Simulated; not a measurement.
Geometry relaxation, with input and output: CHF$_{3}$

The run: geometry relaxation of CHF$_{3}$. Method and program: RKS PBE0-D4/def2-TZVP.

Figures and captions count atoms from 1; the log counts them from 0 in places.

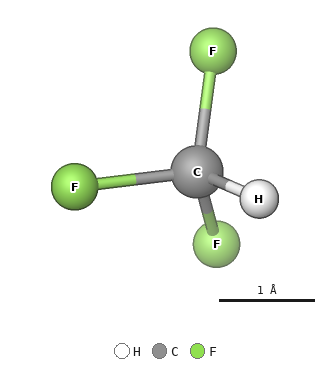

The structure as given in the input (ball-and-stick view, seen at a tilt). Bond lengths as drawn: C–F 1.33 to 1.35 Å and C–H 1.09 Å.

### Input file
```yaml
crystal:
  periodic: [false, false, false]
  atoms:
    - {symbol: H, position_ang: [-0.788339, 0.132910, 1.148864]}
    - {symbol: C, position_ang: [-1.113435, 0.501804, 0.174090]}
    - {symbol: F, position_ang: [-2.308253, 0.027950, -0.149575]}
    - {symbol: F, position_ang: [-0.238983, 0.095572, -0.772133]}
    - {symbol: F, position_ang: [-1.152944, 1.826516, 0.148822]}
basis:
  gaussian: {orbitals: def2-TZVP}
hamiltonian: {xc: pbe0, dispersion: d4}
relax: {f_tol: 0.005, max_steps: 200}
```

Launched with:
```bash
dft run in.yaml --threads 8 --pin off --events-out ev --progress --plain --max-ram 19148MiB
```

### Output
```
Functional definition: PBE0
  name "PBE0"
  cite "Adamo & Barone, J. Chem. Phys. 110, 6158 (1999) doi:10.1063/1.478522"
  cite "Perdew, Burke & Ernzerhof, Phys. Rev. Lett. 77, 3865 (1996) doi:10.1103/PhysRevLett.77.3865"
  parent pbe
  parameter a = 0.25
  parameter kappa = 0.804
  parameter beta = 0.06672455060314922
  exchange = (1 - a)*pbe_x(kappa = kappa, mu = beta*pi^2/3) + a*exact_x
  correlation = pbe_c(beta = beta)
692 factors; their error is unknown
mean field evaluation 1: about -9197.6762 eV, gradient 3.6e1 eV
mean field evaluation 2: about -9196.5838 eV, gradient 4.6e1 eV
mean field evaluation 4: about -9199.1994 eV, gradient 9.0e-1 eV
mean field evaluation 8: about -9199.1981 eV, gradient 8.8e-3 eV
mean field evaluation 16: about -9199.2296 eV, gradient 7.3e-6 eV
mean field -9199.22955439 eV, -338.0654506622 hartree, gradient 7.3e-6 eV, S^2 0.000000; 0 other end points of the search recorded, 0 dependent functions left out
the calculation of the forces begins
reference -9199.22956886 eV, -338.0654511940 hartree; 17, 17 occupied and 113, 113 virtual orbitals, 692 factors
relax step   1: F+E_penalty+E_count = -9199.26783174 eV  Δ(F+E_penalty+E_count) = +0.000e0 eV  max|allowed force component| = 6.433e-1 eV/Å  Δτ_max = 0.0000 Å  (25 SCF iters, accepted)
these checks for a lower state are left out or cut short: starts, cluster_reference, orbital_swaps, neighbouring_geometries, increment
692 factors; their error is unknown
mean field -9199.23546759 eV, -338.0656679682 hartree, gradient 1.7e-5 eV, S^2 0.000000; 0 other end points of the search recorded, 0 dependent functions left out
the calculation of the forces begins
reference -9199.23548208 eV, -338.0656685005 hartree; 17, 17 occupied and 113, 113 virtual orbitals, 692 factors
relax step   2: F+E_penalty+E_count = -9199.27374157 eV  Δ(F+E_penalty+E_count) = -5.910e-3 eV  max|allowed force component| = 4.042e-1 eV/Å  Δτ_max = 0.0071 Å  (29 SCF iters, accepted)
these checks for a lower state are left out or cut short: starts, cluster_reference, orbital_swaps, neighbouring_geometries, increment
692 factors; their error is unknown
mean field -9199.23860834 eV, -338.0657833887 hartree, gradient 1.7e-5 eV, S^2 0.000000; 0 other end points of the search recorded, 0 dependent functions left out
the calculation of the forces begins
reference -9199.23862283 eV, -338.0657839212 hartree; 17, 17 occupied and 113, 113 virtual orbitals, 692 factors
relax step   3: F+E_penalty+E_count = -9199.27688426 eV  Δ(F+E_penalty+E_count) = -3.143e-3 eV  max|allowed force component| = 4.133e-3 eV/Å  Δτ_max = 0.0082 Å  (29 SCF iters, accepted)
692 factors; their error is unknown
mean field evaluation 32: about -9199.2099 eV, gradient 3.3e-1 eV
```

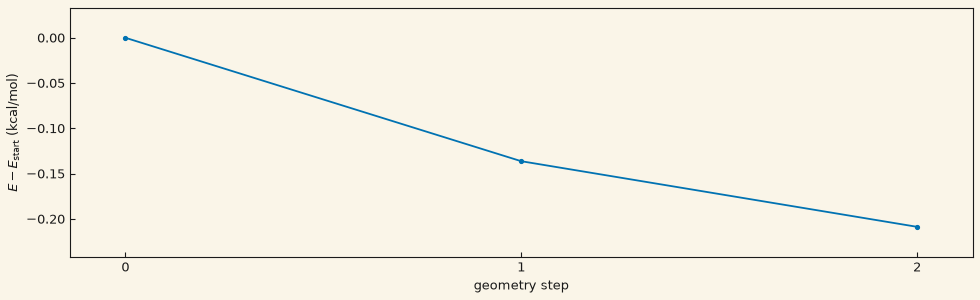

Progress of the relaxation, step by step (the first geometry is step 0 here and step 1 in the log). The atom that moves furthest after the best rigid fit is C2 (0.015 Å). By element the largest moves are C 0.015 Å, H 0.007 Å, F 0.005 Å. Among the contacts that change: C2–F4 1.351 → 1.331 Å, C2–F3 1.325 → 1.331 Å. After 2 geometry steps the energy has fallen by 0.21 kcal/mol. The largest force component goes from 0.64 to 0.0041 eV/Å. (Atoms are counted from 1 in the order of the input.)

```
mean field -9199.23860834 eV, -338.0657833887 hartree, gradient 1.7e-5 eV, S^2 0.000000; 1 other end points of the search recorded, 0 dependent functions left out
the calculation of the forces begins
reference -9199.23862283 eV, -338.0657839212 hartree; 17, 17 occupied and 113, 113 virtual orbitals, 692 factors
Total energy: -9199.27689875 eV, -338.0671905351 hartree
Atom 0 at    -0.794227     0.135931     1.147917 Å, force    -0.002336     0.002078    -0.004133 eV/Å
Atom 1 at    -1.103467     0.497150     0.164034 Å, force     0.003427    -0.002769     0.003278 eV/Å
Atom 2 at    -2.309869     0.026588    -0.145268 Å, force    -0.001482    -0.001482     0.000221 eV/Å
Atom 3 at    -0.241656     0.097550    -0.768869 Å, force    -0.000207     0.000106    -0.000086 eV/Å
Atom 4 at    -1.152735     1.827533     0.152255 Å, force     0.000598     0.002068     0.000719 eV/Å
Dipole moment:     0.091479    -0.106913     0.291407 e Å
```

### Trajectory as extended XYZ (Å, eV, eV/Å), 3 frames, from step=1 to step=3
```
5
Properties=species:S:1:pos:R:3:forces:R:3 step=1 energy=-9199.26783
H    -0.7883    0.1329    1.1489   -0.0809   0.0345   0.0512
C    -1.1134    0.5018    0.1741    0.5976  -0.2782  -0.6433
F    -2.3083    0.0279   -0.1496   -0.1528  -0.0179   0.0886
F    -0.2390    0.0956   -0.7721   -0.3061   0.1398   0.4057
F    -1.1529    1.8265    0.1488   -0.0578   0.1218   0.0979
5
Properties=species:S:1:pos:R:3:forces:R:3 step=2 energy=-9199.27374
H    -0.7914    0.1347    1.1469   -0.0418   0.0176   0.0292
C    -1.1097    0.5004    0.1682    0.4042  -0.2096  -0.2957
F    -2.3092    0.0276   -0.1462   -0.1076  -0.0175   0.0083
F    -0.2383    0.0953   -0.7705   -0.2252   0.1101   0.2369
F    -1.1533    1.8267    0.1516   -0.0296   0.0994   0.0214
5
Properties=species:S:1:pos:R:3:forces:R:3 step=3 energy=-9199.27688
H    -0.7942    0.1359    1.1479   -0.0023   0.0021  -0.0041
C    -1.1035    0.4971    0.1640    0.0034  -0.0028   0.0033
F    -2.3099    0.0266   -0.1453   -0.0015  -0.0015   0.0002
F    -0.2417    0.0975   -0.7689   -0.0002   0.0001  -0.0001
F    -1.1527    1.8275    0.1523    0.0006   0.0021   0.0007
```

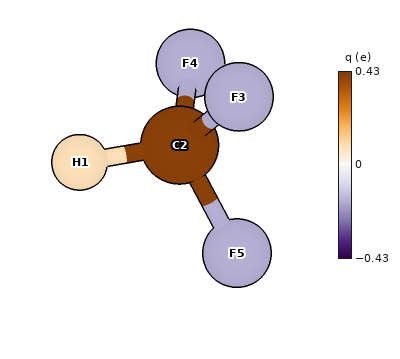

Mulliken charges, as the colour of each atom (ball-and-stick view, seen at an oblique angle; atoms are numbered from 1 in the order of the input; Mulliken charges depend strongly on the basis). By element: H +0.08, C +0.41 and F −0.16 e.

### Key numbers

- outcome: converged
- total energy: −9199.2769 eV
- mean-field energy: −9199.2386 eV
- dispersion energy: −0.0383 eV
- SCF solution under orbital rotations: stable
- largest force (length of the vector) at the end: 0.005 eV/Å
- dipole moment: 1.55 D
- hardware: 8 threads of Arm Neoverse V1, 23 GiB of memory available, shared host
- wall time: 2.3 s (CPU time 14 s)
- peak memory: 0.45 GiB
